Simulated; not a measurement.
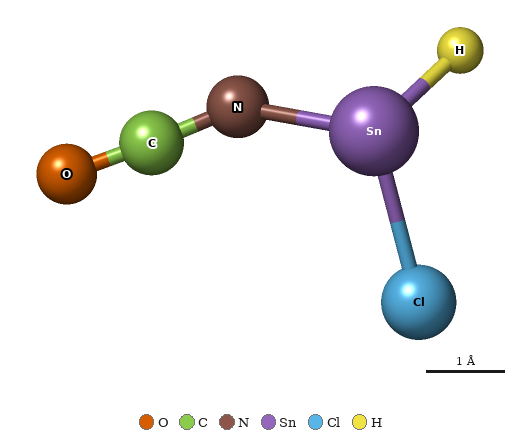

Figure 1. The input geometry (ball-and-stick view, seen on its broad side). Sticks mark near contacts. Bond lengths as drawn: Cl–Sn 2.34 Å, C–N 1.21 Å, C–O 1.16 Å, H–Sn 1.73 Å and N–Sn 2.03 Å.

# Run report: CHClNOSn, molecular dynamics

System: CHClNOSn, multiplicity 2, SMILES O=C=[N][SnH][Cl].
Method: ROKS BLYP/def2-SVP.

The geometry comes from this level: PBE0-D4/def2-TZVP.

## Input
```yaml
crystal:
  periodic: [false, false, false]
  atoms:
    - {symbol: O, position_ang: [1.189676, -2.268255, -1.255535]}
    - {symbol: C, position_ang: [0.629001, -1.544805, -0.535043]}
    - {symbol: N, position_ang: [0.009599, -0.852890, 0.234496]}
    - {symbol: Sn, position_ang: [0.023594, 1.091926, 0.800844]}
    - {symbol: Cl, position_ang: [-0.469906, 2.285466, -1.148784]}
    - {symbol: H, position_ang: [-1.339963, 1.224558, 1.857821]}
basis:
  gaussian: {orbitals: def2-SVP}
magnetization: {spin_polarized: false, initial_magnetization: 1}
hamiltonian: {xc: {name: BLYP}}
md: {timestep: 2 fs, n_steps: 30, ensemble: nve, temperature: 500, initial_velocities: maxwell_boltzmann, seed: 919}
```

Launch command:
```bash
dft run in.yaml --threads 4 --pin off --events-out ev --progress --plain --max-ram 10444MiB
```

## The program's output
```
Functional definition: BLYP
  name "BLYP"
  cite "Becke, Phys. Rev. A 38, 3098 (1988) doi:10.1103/PhysRevA.38.3098"
  cite "Lee, Yang & Parr, Phys. Rev. B 37, 785 (1988) doi:10.1103/PhysRevB.37.785"
  parameter beta = 0.0042
  parameter a = 0.04918
  parameter b = 0.132
  parameter c = 0.2533
  parameter d = 0.349
  exchange = b88_x(beta = beta)
  correlation = lyp_c(a = a, b = b, c = c, d = d)
1017 factors; their error is unknown
mean field evaluation 1: about -22926.7118 eV, gradient 6.4e1 eV
mean field evaluation 2: about -22850.6019 eV, gradient 1.6e2 eV
mean field evaluation 4: about -22933.9348 eV, gradient 2.4e1 eV
mean field evaluation 8: about -22935.3220 eV, gradient 5.9e-1 eV
mean field evaluation 16: about -22935.2894 eV, gradient 1.5e-3 eV
mean field evaluation 32: about -22918.9137 eV, gradient 3.4e1 eV
mean field -22935.28942329 eV, -842.8563402085 hartree, gradient 1.9e-5 eV, S^2 0.750000; 2 other end points of the search recorded, 0 dependent functions left out
the calculation of the forces begins
reference -22935.28973132 eV, -842.8563515284 hartree; 31, 30 occupied and 60, 61 virtual orbitals, 1017 factors
md step     0: t =     0.00 fs  T =   500.0 K  F+E_penalty+E_count = -22935.28942329 eV  E_kin = 0.258520 eV  conserved = -22935.03090330 eV  (87 SCF iters)
these checks for a lower state are left out or cut short: starts, cluster_reference, orbital_swaps, neighbouring_geometries, increment
1017 factors; their error is unknown
mean field -22935.22312007 eV, -842.8539036100 hartree, gradient 1.2e-5 eV, S^2 0.750000; 0 other end points of the search recorded, 0 dependent functions left out
the calculation of the forces begins
reference -22935.22342684 eV, -842.8539148835 hartree; 31, 30 occupied and 60, 61 virtual orbitals, 1017 factors
md step     1: t =     2.00 fs  T =   391.0 K  F+E_penalty+E_count = -22935.22312007 eV  E_kin = 0.202147 eV  conserved = -22935.02097293 eV  (31 SCF iters)
[... from here on the SCF iterations and repeated set-up lines of each step are left out, up to the last step ...]
md step     2: t =     4.00 fs  T =   383.6 K  F+E_penalty+E_count = -22935.21706870 eV  E_kin = 0.198331 eV  conserved = -22935.01873733 eV  (32 SCF iters)
md step     3: t =     6.00 fs  T =   519.3 K  F+E_penalty+E_count = -22935.29877218 eV  E_kin = 0.268519 eV  conserved = -22935.03025294 eV  (32 SCF iters)
md step     4: t =     8.00 fs  T =   555.4 K  F+E_penalty+E_count = -22935.31675457 eV  E_kin = 0.287179 eV  conserved = -22935.02957513 eV  (33 SCF iters)
md step     5: t =    10.00 fs  T =   466.2 K  F+E_penalty+E_count = -22935.26449055 eV  E_kin = 0.241064 eV  conserved = -22935.02342614 eV  (33 SCF iters)
md step     6: t =    12.00 fs  T =   392.0 K  F+E_penalty+E_count = -22935.22514115 eV  E_kin = 0.202671 eV  conserved = -22935.02247053 eV  (35 SCF iters)
md step     7: t =    14.00 fs  T =   378.3 K  F+E_penalty+E_count = -22935.21856979 eV  E_kin = 0.195615 eV  conserved = -22935.02295525 eV  (34 SCF iters)
md step     8: t =    16.00 fs  T =   417.1 K  F+E_penalty+E_count = -22935.23821023 eV  E_kin = 0.215643 eV  conserved = -22935.02256682 eV  (35 SCF iters)
md step     9: t =    18.00 fs  T =   507.4 K  F+E_penalty+E_count = -22935.28659992 eV  E_kin = 0.262338 eV  conserved = -22935.02426194 eV  (34 SCF iters)
md step    10: t =    20.00 fs  T =   592.8 K  F+E_penalty+E_count = -22935.33572463 eV  E_kin = 0.306489 eV  conserved = -22935.02923550 eV  (34 SCF iters)
md step    11: t =    22.00 fs  T =   563.5 K  F+E_penalty+E_count = -22935.32001767 eV  E_kin = 0.291367 eV  conserved = -22935.02865105 eV  (34 SCF iters)
md step    12: t =    24.00 fs  T =   461.4 K  F+E_penalty+E_count = -22935.25865487 eV  E_kin = 0.238582 eV  conserved = -22935.02007260 eV  (33 SCF iters)
md step    13: t =    26.00 fs  T =   472.7 K  F+E_penalty+E_count = -22935.26638337 eV  E_kin = 0.244393 eV  conserved = -22935.02199062 eV  (33 SCF iters)
md step    14: t =    28.00 fs  T =   556.7 K  F+E_penalty+E_count = -22935.31783918 eV  E_kin = 0.287855 eV  conserved = -22935.02998432 eV  (34 SCF iters)
md step    15: t =    30.00 fs  T =   532.2 K  F+E_penalty+E_count = -22935.30248994 eV  E_kin = 0.275148 eV  conserved = -22935.02734164 eV  (34 SCF iters)
md step    16: t =    32.00 fs  T =   429.6 K  F+E_penalty+E_count = -22935.24501824 eV  E_kin = 0.222095 eV  conserved = -22935.02292343 eV  (35 SCF iters)
md step    17: t =    34.00 fs  T =   354.4 K  F+E_penalty+E_count = -22935.20695206 eV  E_kin = 0.183251 eV  conserved = -22935.02370150 eV  (35 SCF iters)
md step    18: t =    36.00 fs  T =   306.8 K  F+E_penalty+E_count = -22935.18274610 eV  E_kin = 0.158641 eV  conserved = -22935.02410524 eV  (35 SCF iters)
md step    19: t =    38.00 fs  T =   274.6 K  F+E_penalty+E_count = -22935.16493941 eV  E_kin = 0.141986 eV  conserved = -22935.02295370 eV  (35 SCF iters)
md step    20: t =    40.00 fs  T =   277.5 K  F+E_penalty+E_count = -22935.16723043 eV  E_kin = 0.143480 eV  conserved = -22935.02375051 eV  (34 SCF iters)
md step    21: t =    42.00 fs  T =   295.8 K  F+E_penalty+E_count = -22935.17918084 eV  E_kin = 0.152953 eV  conserved = -22935.02622762 eV  (33 SCF iters)
md step    22: t =    44.00 fs  T =   282.9 K  F+E_penalty+E_count = -22935.17142730 eV  E_kin = 0.146261 eV  conserved = -22935.02516639 eV  (34 SCF iters)
md step    23: t =    46.00 fs  T =   267.2 K  F+E_penalty+E_count = -22935.16085149 eV  E_kin = 0.138136 eV  conserved = -22935.02271575 eV  (34 SCF iters)
md step    24: t =    48.00 fs  T =   307.3 K  F+E_penalty+E_count = -22935.18281087 eV  E_kin = 0.158866 eV  conserved = -22935.02394512 eV  (34 SCF iters)
md step    25: t =    50.00 fs  T =   370.0 K  F+E_penalty+E_count = -22935.21885330 eV  E_kin = 0.191320 eV  conserved = -22935.02753324 eV  (34 SCF iters)
md step    26: t =    52.00 fs  T =   365.0 K  F+E_penalty+E_count = -22935.21528722 eV  E_kin = 0.188694 eV  conserved = -22935.02659288 eV  (33 SCF iters)
md step    27: t =    54.00 fs  T =   318.9 K  F+E_penalty+E_count = -22935.18589760 eV  E_kin = 0.164908 eV  conserved = -22935.02098926 eV  (34 SCF iters)
md step    28: t =    56.00 fs  T =   350.4 K  F+E_penalty+E_count = -22935.20399362 eV  E_kin = 0.181149 eV  conserved = -22935.02284475 eV  (34 SCF iters)
md step    29: t =    58.00 fs  T =   427.9 K  F+E_penalty+E_count = -22935.24804791 eV  E_kin = 0.221250 eV  conserved = -22935.02679782 eV  (34 SCF iters)
these checks for a lower state are left out or cut short: starts, cluster_reference, orbital_swaps, neighbouring_geometries, increment
1017 factors; their error is unknown
mean field -22935.26117516 eV, -842.8553021088 hartree, gradient 9.4e-6 eV, S^2 0.750000; 0 other end points of the search recorded, 0 dependent functions left out
the calculation of the forces begins
reference -22935.26149624 eV, -842.8553139080 hartree; 31, 30 occupied and 60, 61 virtual orbitals, 1017 factors
1017 factors; their error is unknown
mean field evaluation 288: about -22926.5141 eV, gradient 6.3e1 eV
mean field evaluation 320: about -22905.3901 eV, gradient 4.2e1 eV
mean field -22935.26117516 eV, -842.8553021088 hartree, gradient 1.1e-5 eV, S^2 0.750000; 6 other end points of the search recorded, 0 dependent functions left out
the calculation of the forces begins
reference -22935.26149624 eV, -842.8553139080 hartree; 31, 30 occupied and 60, 61 virtual orbitals, 1017 factors
md step    30: t =    60.00 fs  T =   455.2 K  F+E_penalty+E_count = -22935.26117516 eV  E_kin = 0.235375 eV  conserved = -22935.02580020 eV  (138 SCF iters)
```

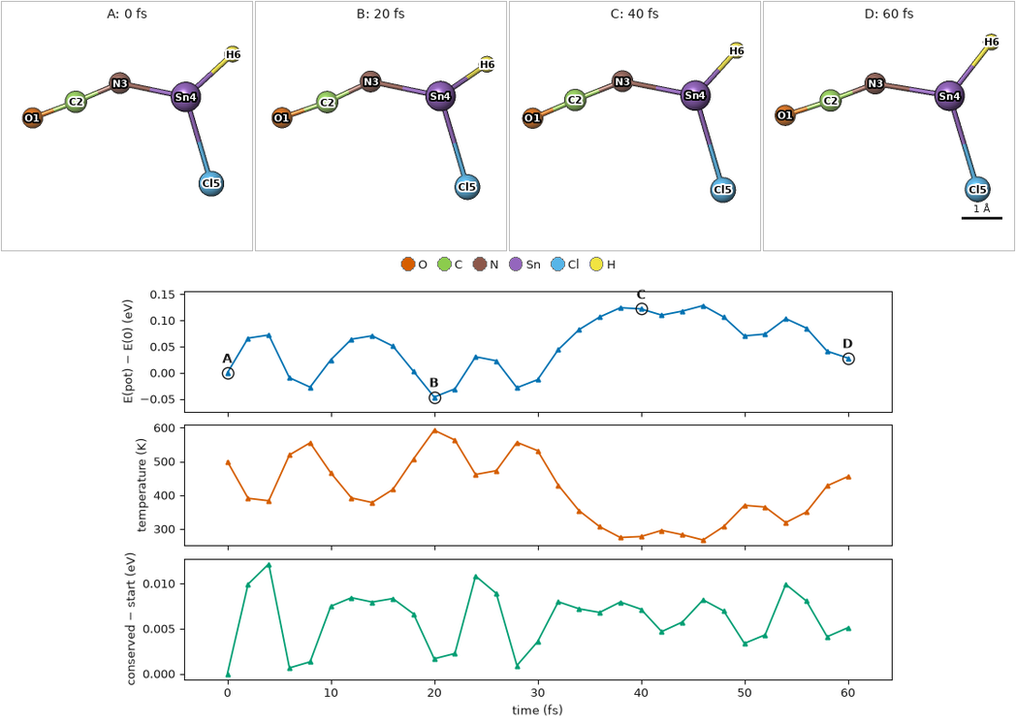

Figure 2. Frames of the molecular dynamics (ball-and-stick, seen at a tilt) above the curves, on which the letters mark them. The trajectory kept here has 31 frames over 60 fs. The temperature starts at 500 K, ranges from 267 to 593 K and averages 351 K over the second half. The potential energy ends 0.028 eV above its first value. The conserved quantity stays within 0.012 eV. After an unweighted best fit of the last frame on the first, the root-mean-square displacement is 0.19 Å.

```
Total energy: -22935.26149624 eV, -842.8553139080 hartree
Atom 0 at     1.205485    -2.546206    -1.323192 Å, force    -1.275679     1.413395     1.349242 eV/Å
Atom 1 at     0.668148    -1.737779    -0.590762 Å, force     1.239309    -0.666485    -0.773967 eV/Å
Atom 2 at     0.191418    -0.933562     0.209226 Å, force    -0.143570    -0.105427    -0.314116 eV/Å
Atom 3 at     0.006737     1.115862     0.843055 Å, force    -0.146580    -0.249296    -0.411880 eV/Å
Atom 4 at    -0.504418     2.434575    -1.237050 Å, force     0.018350    -0.413310     0.661823 eV/Å
Atom 5 at    -1.384909     0.993760     2.079829 Å, force     0.308169     0.021123    -0.511101 eV/Å
Dipole moment:    -0.000135     0.343879     0.627303 e Å
```

## Trajectory as extended XYZ (Å, eV, eV/Å), 16 of the 31 frames kept, from step=0 to step=30
```
6
Properties=species:S:1:pos:R:3:forces:R:3 step=0 time_fs=0.0 energy=-22935.28942 temperature=500.0
O     1.1897   -2.2683   -1.2555    1.0108  -1.3200  -1.3057
C     0.6290   -1.5448   -0.5350   -0.0366   0.0269   0.0514
N     0.0096   -0.8529    0.2345   -0.9461   0.1379   0.8934
Sn    0.0236    1.0919    0.8008    0.6375   0.5666   0.9955
Cl   -0.4699    2.2855   -1.1488   -0.2544   0.5854  -0.9124
H    -1.3400    1.2246    1.8578   -0.4112   0.0031   0.2778
6
Properties=species:S:1:pos:R:3:forces:R:3 step=2 time_fs=4.0 energy=-22935.21707 temperature=383.6
O     1.1988   -2.2819   -1.2531    0.2543  -0.6236  -0.7106
C     0.5999   -1.5540   -0.5454    1.9647  -2.0074  -1.9350
N     0.0355   -0.8647    0.2317   -2.1455   1.7225   2.3436
Sn    0.0244    1.0927    0.8055    0.9479   0.4347   0.3444
Cl   -0.4756    2.2966   -1.1565   -0.1197   0.4495  -0.7314
H    -1.3865    1.2313    1.7118   -0.9016   0.0242   0.6890
6
Properties=species:S:1:pos:R:3:forces:R:3 step=4 time_fs=8.0 energy=-22935.31675 temperature=555.4
O     1.2113   -2.3025   -1.2585    0.4263  -1.0485  -1.1430
C     0.5917   -1.5835   -0.5750   -0.0440   1.0219   1.3510
N     0.0403   -0.8613    0.2509   -0.3084  -0.9723  -0.5000
Sn    0.0262    1.0941    0.8106   -0.2837   0.7536   0.7784
Cl   -0.4818    2.3097   -1.1675   -0.0097   0.3348  -0.5728
H    -1.5513    1.2400    1.6592    0.2194  -0.0897   0.0865
6
Properties=species:S:1:pos:R:3:forces:R:3 step=6 time_fs=12.0 energy=-22935.22514 temperature=392.0
O     1.2268   -2.3320   -1.2737   -0.5910   0.0635  -0.1156
C     0.5855   -1.6032   -0.5905    0.1665   1.1209   1.7046
N     0.0408   -0.8672    0.2661    0.5030  -2.1584  -1.8698
Sn    0.0277    1.0964    0.8168   -1.0116   0.9169   0.8137
Cl   -0.4881    2.3243   -1.1809    0.0772   0.1901  -0.3675
H    -1.6896    1.2359    1.6247    0.8559  -0.1329  -0.1655
6
Properties=species:S:1:pos:R:3:forces:R:3 step=8 time_fs=16.0 energy=-22935.23821 temperature=417.1
O     1.2366   -2.3607   -1.2898   -1.8146   1.5450   1.2370
C     0.5827   -1.6105   -0.5862    1.9517  -1.2055  -0.5355
N     0.0458   -0.8950    0.2624   -0.0440  -0.8887  -0.8891
Sn    0.0280    1.0999    0.8239   -1.0326   0.6279   0.3852
Cl   -0.4941    2.3396   -1.1960    0.1546   0.0315  -0.1194
H    -1.7032    1.2121    1.5679    0.7849  -0.1102  -0.0781
6
Properties=species:S:1:pos:R:3:forces:R:3 step=10 time_fs=20.0 energy=-22935.33573 temperature=592.8
O     1.2301   -2.3759   -1.2953   -1.0580   0.8215   0.5724
C     0.6031   -1.6311   -0.5870    1.5780  -1.0827  -0.5943
N     0.0505   -0.9328    0.2488   -0.4252   0.3249   0.0246
Sn    0.0270    1.1042    0.8315   -0.2304   0.0751  -0.4420
Cl   -0.4993    2.3552   -1.2115    0.2155  -0.0931   0.1228
H    -1.6043    1.1718    1.5021   -0.0799  -0.0458   0.3166
6
Properties=species:S:1:pos:R:3:forces:R:3 step=12 time_fs=24.0 energy=-22935.25866 temperature=461.4
O     1.2146   -2.3845   -1.2966    1.1367  -1.6940  -1.7907
C     0.6416   -1.6629   -0.5926   -0.9788   1.7576   2.0184
N     0.0511   -0.9678    0.2346   -0.0815   0.5244  -0.0374
Sn    0.0257    1.1086    0.8386    0.7710  -0.3858  -1.2485
Cl   -0.5037    2.3703   -1.2265    0.2416  -0.1923   0.3371
H    -1.5219    1.1243    1.4860   -1.0891  -0.0100   0.7211
6
Properties=species:S:1:pos:R:3:forces:R:3 step=14 time_fs=28.0 energy=-22935.31784 temperature=556.7
O     1.2081   -2.4072   -1.3130    0.8926  -1.1528  -1.1991
C     0.6707   -1.6761   -0.5763   -0.3961   0.5466   0.5762
N     0.0502   -0.9964    0.2208   -0.4249   1.4467   0.8650
Sn    0.0252    1.1125    0.8441   -0.1723  -0.5530  -1.0043
Cl   -0.5070    2.3846   -1.2401    0.2394  -0.2966   0.5136
H    -1.5816    1.0750    1.5696   -0.1387   0.0091   0.2485
6
Properties=species:S:1:pos:R:3:forces:R:3 step=16 time_fs=32.0 energy=-22935.24502 temperature=429.6
O     1.2097   -2.4402   -1.3400   -0.3789   0.9194   1.0390
C     0.6952   -1.6832   -0.5535    0.8297  -1.7028  -1.9337
N     0.0448   -1.0094    0.2162   -0.3779   1.6532   1.1123
Sn    0.0246    1.1158    0.8483   -1.0163  -0.5636  -0.6120
Cl   -0.5093    2.3976   -1.2514    0.2267  -0.3831   0.6425
H    -1.6663    1.0276    1.6921    0.7167   0.0769  -0.2481
6
Properties=species:S:1:pos:R:3:forces:R:3 step=18 time_fs=36.0 energy=-22935.18275 temperature=306.8
O     1.2086   -2.4656   -1.3583   -0.3357   1.0270   1.3289
C     0.7274   -1.7083   -0.5517   -0.9622   0.0177  -0.3971
N     0.0368   -1.0060    0.2221    1.3387  -0.1648  -0.6922
Sn    0.0226    1.1182    0.8517   -1.0370  -0.5761  -0.5887
Cl   -0.5105    2.4089   -1.2600    0.2094  -0.4270   0.7333
H    -1.6489    0.9918    1.7801    0.7868   0.1233  -0.3842
6
Properties=species:S:1:pos:R:3:forces:R:3 step=20 time_fs=40.0 energy=-22935.16723 temperature=277.5
O     1.2045   -2.4816   -1.3644    0.0923   0.3699   0.7587
C     0.7479   -1.7335   -0.5552   -2.2093   1.6544   1.0068
N     0.0426   -1.0035    0.2213    2.1087  -1.0629  -1.4679
Sn    0.0194    1.1200    0.8543   -0.3634  -0.6106  -0.9739
Cl   -0.5109    2.4184   -1.2653    0.1791  -0.4568   0.8150
H    -1.5170    0.9742    1.8127    0.1926   0.1060  -0.1387
6
Properties=species:S:1:pos:R:3:forces:R:3 step=22 time_fs=44.0 energy=-22935.17143 temperature=282.9
O     1.2008   -2.4934   -1.3624   -0.0555   0.5749   1.0195
C     0.7422   -1.7399   -0.5484   -0.9900   0.3797  -0.4422
N     0.0704   -1.0113    0.2057    0.9951   0.1702  -0.2208
Sn    0.0158    1.1209    0.8556    0.8528  -0.6238  -1.7931
Cl   -0.5105    2.4259   -1.2672    0.1387  -0.4978   0.8927
H    -1.3628    0.9718    1.8296   -0.9411  -0.0031   0.5439
6
Properties=species:S:1:pos:R:3:forces:R:3 step=24 time_fs=48.0 energy=-22935.18281 temperature=307.3
O     1.1967   -2.4999   -1.3509   -0.0467   0.3973   0.8020
C     0.7244   -1.7423   -0.5478    0.7734  -1.4003  -2.1936
N     0.1084   -1.0164    0.1885   -0.8320   2.2304   1.7875
Sn    0.0131    1.1210    0.8546    0.6561  -0.7141  -1.5966
Cl   -0.5095    2.4313   -1.2651    0.0962  -0.5116   0.8958
H    -1.3359    0.9703    1.9192   -0.6471  -0.0018   0.3049
6
Properties=species:S:1:pos:R:3:forces:R:3 step=26 time_fs=52.0 energy=-22935.21529 temperature=365.0
O     1.1928   -2.5037   -1.3329    0.8925  -1.3974  -1.0820
C     0.7133   -1.7582   -0.5709   -0.6030   1.1778   0.4694
N     0.1392   -0.9993    0.1886   -0.4579   1.4119   1.0318
Sn    0.0113    1.1202    0.8516   -0.1809  -0.7790  -0.7707
Cl   -0.5080    2.4344   -1.2592    0.0651  -0.4766   0.8143
H    -1.4028    0.9691    2.0506    0.2841   0.0633  -0.4628
6
Properties=species:S:1:pos:R:3:forces:R:3 step=28 time_fs=56.0 energy=-22935.20399 temperature=350.4
O     1.1967   -2.5197   -1.3241    0.6175  -1.2670  -0.9921
C     0.6956   -1.7605   -0.5896   -0.9431   2.2380   1.6208
N     0.1649   -0.9670    0.1998    0.1347   0.0011  -0.2567
Sn    0.0092    1.1184    0.8476   -0.3978  -0.5969  -0.3974
Cl   -0.5063    2.4354   -1.2497    0.0429  -0.4379   0.7250
H    -1.4335    0.9768    2.1170    0.5459   0.0627  -0.6997
6
Properties=species:S:1:pos:R:3:forces:R:3 step=30 time_fs=60.0 energy=-22935.26117 temperature=455.2
O     1.2055   -2.5462   -1.3232   -1.2757   1.4134   1.3492
C     0.6681   -1.7378   -0.5908    1.2393  -0.6665  -0.7740
N     0.1914   -0.9336    0.2092   -0.1436  -0.1054  -0.3141
Sn    0.0067    1.1159    0.8431   -0.1466  -0.2493  -0.4119
Cl   -0.5044    2.4346   -1.2370    0.0184  -0.4133   0.6618
H    -1.3849    0.9938    2.0798    0.3082   0.0211  -0.5111
```

## Summary

```json
{"quantity": "outcome", "value": "finished"}
{"quantity": "mean temperature over the second half", "value": "351 K"}
{"quantity": "trajectory", "value": "30 steps, 60 fs"}
{"quantity": "ensemble", "value": "nve"}
{"quantity": "temperature in the input", "value": "500 K"}
{"quantity": "time step", "value": "2 fs"}
{"quantity": "potential energy (last step)", "value": "−22935.2615 eV"}
{"quantity": "⟨S²⟩ (last step)", "value": "0.750"}
{"quantity": "SCF solution under orbital rotations (last step)", "value": "stable"}
{"quantity": "largest force (length of the vector) (last step)", "value": "2.334 eV/Å"}
{"quantity": "dipole moment (last step)", "value": "3.44 D"}
{"quantity": "hardware", "value": "4 threads of INTEL XEON PLATINUM @ 2.10GHz, 23 GiB of memory available, shared host"}
{"quantity": "wall time", "value": "24 s (CPU time 83 s)"}
{"quantity": "peak memory", "value": "0.2 GiB"}
```

So short a trajectory is not equilibrated.

Hardware used: 4 threads of Intel Xeon Platinum 8581C. The machine was shared, and the program was a development build.
